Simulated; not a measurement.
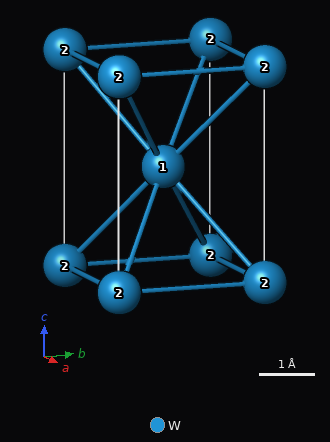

Fig. 1: The input geometry (ball-and-stick view of the cell of the calculation, seen slightly off an axis; atoms are numbered from 1 in the order of the input). An atom can appear more than once, as a periodic image.

## Single-point calculation of W

System: W (2 atoms in the cell).
Method: DFT r2SCAN, scalar-relativistic, plane waves, PAW, no spin polarisation.

The structure derives from an entry of the Crystallography Open Database. It belongs to a series of runs on one base structure; here: all atoms moved at random, sigma 0.02 A a component. Figures and captions count atoms from 1; the log counts them from 0 in places.

Input:
```yaml
crystal:
  lattice:
    - [0.0, -2.0085763245, -2.0085763245]
    - [0.0, 2.0085763245, -2.0085763245]
    - [4.0171526489, 0.0, 0.0]
  atoms:
    - { symbol: W, position: [0.5026754348, 0.4928645734, 0.4994848928] }
    - { symbol: W, position: [-0.0026754348, 0.0071354266, 0.0005151072] }
basis:
  ecutwfc: 500
kpoints:
  mp_grid: { grid: [12, 12, 8] }
hamiltonian:
  xc: r2scan
scf:
  occupations: { method: gaussian, width: 0.15 }
output:
  forces: true
  stress: true
  eigenvalues: true
```

Launch command:
```bash
dft run input.yaml --threads 1 --pin off --max-ram 2560MiB --backend cpu --events-out ev --progress --plain --runs-dir out
```

What the program printed:
```
Engine: dft, x86_64-unknown-linux-gnu
Pseudopotentials: kind: paw
Pseudopotential: W, paw, valence charge 14, recommended cutoff 500 eV (meta_gga), W.paw
Functional definition: r2SCAN
  parameter k0 = 0.174
  parameter k1 = 0.065
  parameter a1 = 4.9479
  exchange = r2scan_x(k0 = k0, k1 = k1, a1 = a1)
  correlation = r2scan_c
Crystal: 2 atoms, lattice volume = 32.413 Å³
Basis set: ecut = 500 eV, 823 PW (Γ), exchange–correlation on 96×96×120 points (64 copies of the dense FFT grid, shifted against one another)
Bands: 18, of which v1, the nominal top of the filled ones, is band 14 counted from 1 (13 counted from 0)
Symmetry: 2 space group operations
Space group: P-1 (ITA 2), of the structure as read, at distance tolerance 3.2e-5 Å
k-points: 580 of 1152
Non-local potential: W, projectors of the file, l = 0: 3, l = 1: 2, l = 2: 2, l = 3: 1
PAW form: soft (Blöchl's): semilocal exchange-correlation on the pseudo side does not see the compensation charge
PAW frozen core: W, regenerated for the run's functional (the file was generated under x = pbe(κ = 0.804, μ = 0.2195149727645171), c = pbe(β = 0.06672455060314922))
PAW one-centre angular grid: W, 590 points (default); XC on 160 Gauss nodes
Initial density: superposition of atomic densities (neutral atoms: chi_scale 0, normalization atom), corrected by the library's trained network
Initial wavefunctions: pseudopotential atomic-orbital guess
Functional: x = r2scan, c = r2scan; τ floored in thin density (d = 2e-4 eV/Å³)
SCF iter   1: F=—  HF=-20793.464394 eV  |F-HF|=—  |Δ(HF+E_count)|=         —  Δρ=6.72e-3  dr2=8.33e-3  dr2_τ=8.83e-2  ethr=1.77e-3  ⟨swp⟩=5.0  Hψ=46466  notcnv=0
preconditioner: auto → none  [metal: Δε(μ)=0.023 eV  Ē_g=5.549 eV  σ=0.150 eV  W_gap=0.09  n_scr=6 (ndim 8)  ℏωp=22.6 eV  f_vac=0.000  D(μ)=2.50/eV (n_scr^D=28)  sad-step TF]
SCF iter   2: F=—  HF=-20793.489347 eV  |F-HF|=—  |Δ(HF+E_count)|=   2.50e-2  Δρ=3.99e-3  dr2=2.46e-3  dr2_τ=2.56e-4  ethr=2.98e-5  ⟨swp⟩=2.0  Hψ=18607  notcnv=0
SCF iter   3: F=—  HF=-20793.489718 eV  |F-HF|=—  |Δ(HF+E_count)|=   3.71e-4  Δρ=4.23e-4  dr2=3.01e-5  dr2_τ=1.34e-5  ethr=8.78e-6  ⟨swp⟩=2.9  Hψ=18611  notcnv=0
SCF iter   4: F=—  HF=-20793.489720 eV  |F-HF|=—  |Δ(HF+E_count)|=   1.62e-6  Δρ=1.46e-4  dr2=2.45e-6  dr2_τ=6.25e-7  ethr=1.08e-7  ⟨swp⟩=2.1  Hψ=14361  notcnv=0
SCF iter   5: F=—  HF=-20793.489721 eV  |F-HF|=—  |Δ(HF+E_count)|=   1.44e-6  Δρ=3.48e-5  dr2=6.14e-7  dr2_τ=5.79e-8  ethr=8.74e-9  ⟨swp⟩=2.4  Hψ=17718  notcnv=0
SCF iter   6: F=-20793.489721 eV  HF=-20793.489721 eV  |F-HF|=2.26e-10  |Δ(HF+E_count)|=   2.42e-7  Δρ=4.31e-6  dr2=3.14e-9  dr2_τ=8.34e-10  ethr=3.57e-10  ⟨swp⟩=3.2  Hψ=43785  notcnv=0
SCF 1 converged in 6 iterations: F = -20793.489721 eV  dr2 = 3.14e-9
  greatest PAW one-centre occupation: 0.999 electrons in one spin orbital (limit 2), on the W atom at site 1 (counted from 0), in its partial waves of l = 0
SCF converged after 6 iterations
Free energy (F): -20793.489721 eV
Harris-Foulkes:  -20793.489721 eV  (|F-HF|=2.26e-10)
Internal energy: -20793.461754 eV  (E = F + TS)
E sigma→0 (E₀):  -20793.475738 eV
Entropy (-TS):   -0.027967 eV (-13.983 meV/atom)
Fermi energy:    21.471328 eV
--- Per-component energies (eV) ---
  E_band       = -204.215652
  E_kinetic    = 900.638514
  E_local      = -1232.969103  (includes V_loc(G=0)·N_el)
  E_nonlocal   = 3.001648
  E_hartree    = 441.777325
  E_xc         = -497.369208
  E_vxc        = -518.995193  (∫ρ·V_xc dr)
  E_paw        = -17186.350143  (= ΣΔE_a)
  E_vpaw       = -266.365072  (= ΣTr[D̂ρ^β])
  E_aug_tail   = -0.000095  (compensation charges beyond the density's cutoff)
  E_vtau       = 26.919344  (kinetic-family band-sum trace: ∫τ·v_τ [+ j·A + Jᵃ·Aᵃ] dr)
  E_ewald      = -3221.014796
  E_core_change = -1.175898  (= ΣΔE_core)
  E_smearing   = -0.027967  (= −TS)
  E_closure    = 0.000000  (closes the sum)
  Σ components = -20793.489721   (vs F -20793.489721, Δ=0.00e0)
--- Forces (eV/Å), atoms counted from 1 ---
  atom   1  W      0.06737668     0.14279716    -0.06376140
  atom   2  W     -0.06737668    -0.14279716     0.06376140
  max |Σ_I F_I| component: 0.00e0 eV/Å
--- Stress (GPa, compression-positive) ---
       -0.037179      -0.061994       0.027620
       -0.061994      -0.367867       0.285866
        0.027620       0.285866      -0.111504
  P = ⅓ Tr σ = -0.1722 GPa (-1.722 kbar)
--- Band table (eV; the first three rows and the last of 580) ---
  k-point 0: bands = ["-54.0473", "-53.8805", "-18.2085", "-17.4722", "-17.4708", "-17.0157", "-17.0139", "-17.0102", "11.9145", "15.6468", "16.5918", "20.8338", "20.8369", "20.8514", "24.2748", "24.2883", "24.5736", "26.8450"]
  k-point 1: bands = ["-54.0410", "-53.8869", "-18.1679", "-17.4554", "-17.4542", "-17.0611", "-17.0335", "-17.0317", "12.1581", "15.7393", "16.7062", "20.5858", "20.9823", "20.9972", "23.8713", "23.9827", "24.3667", "26.7263"]
  k-point 2: bands = ["-54.0230", "-53.9051", "-18.0505", "-17.4083", "-17.4065", "-17.2024", "-17.0839", "-17.0823", "12.8569", "15.9132", "17.0443", "19.9468", "21.4149", "21.4307", "22.4696", "23.1794", "24.5969", "25.6397"]
  k-point 579: bands = ["-53.8805", "-53.8805", "-17.8590", "-17.8562", "-17.8491", "-17.8463", "-17.4837", "-17.4836", "17.4788", "17.4789", "19.2277", "19.2293", "19.2539", "19.2556", "22.9339", "22.9340", "27.5170", "27.5171"]
```

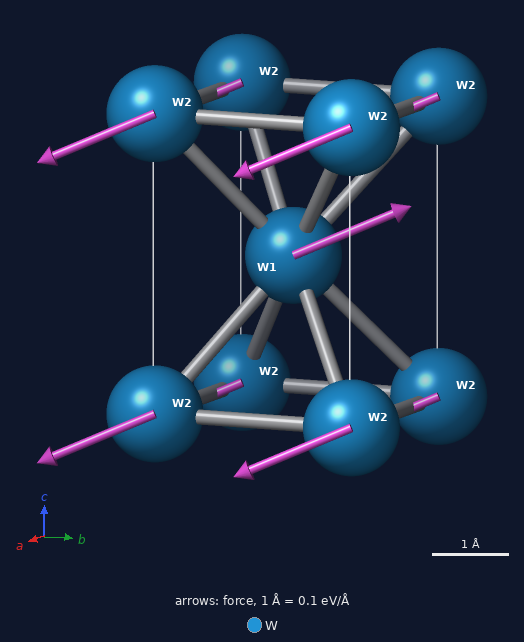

Fig. 2: Forces on the atoms as pink arrows (ball-and-stick view of the cell of the calculation, seen slightly off an axis; atoms are numbered from 1 in the order of the input). The largest act on W1, W2 (0.17 eV/Å). The geometry is not a stationary point of this energy.

Results in brief:

```json
{"quantity": "outcome", "value": "converged"}
{"quantity": "space group (tolerance 0.01 Å)", "value": "P2₁/m (11)"}
{"quantity": "electrons treated", "value": "28"}
{"quantity": "free energy", "value": "−20793.4897 eV"}
{"quantity": "Fermi energy", "value": "21.471 eV"}
{"quantity": "gap on the k-point mesh", "value": "none (metallic)"}
{"quantity": "pressure", "value": "−0.17 GPa"}
{"quantity": "largest force (length of the vector)", "value": "0.170 eV/Å"}
{"quantity": "hardware", "value": "1 thread of Intel Xeon @ 2.50GHz (Skylake/Cascade Lake), 189 GiB of memory available, shared host"}
{"quantity": "wall time", "value": "68 s"}
{"quantity": "peak memory", "value": "0.67 GiB"}
```

Spin–orbit coupling is left out, which matters for W.
